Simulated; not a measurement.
# TiS₂: electron bands, by element

A single layer of TiS₂ with a hexagonal cell, 2.8 Å from its lowest to its highest nuclei, a = 3.412 Å in the plane. Calculated with the PBE functional (a plane-wave cutoff of 420 eV and 18 × 18 × 1 k-points). The size of the dots shows how much of each state lies on each element, as shares of the weight projected on atoms.

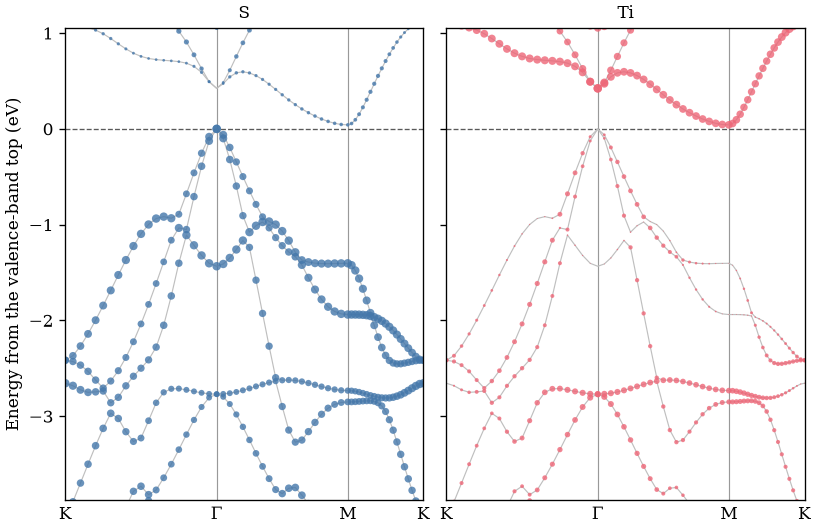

At the valence-band top, at Γ, nearly all of the weight lies on S. At the conduction-band bottom, at M, 83 % of the weight lies on Ti and 17 % on S. Along this path the valence-band top lies at Γ and the conduction-band bottom at M. That makes an indirect gap of 0.04 eV. Vertical transitions start at 0.42 eV, at Γ.

The run (SCF, bands and DOS, PBE, TiS2, 3 atoms, k-mesh 18×18×1, cutoff 420 eV) took 3 s on 8 threads of Arm Neoverse V1, shared host.
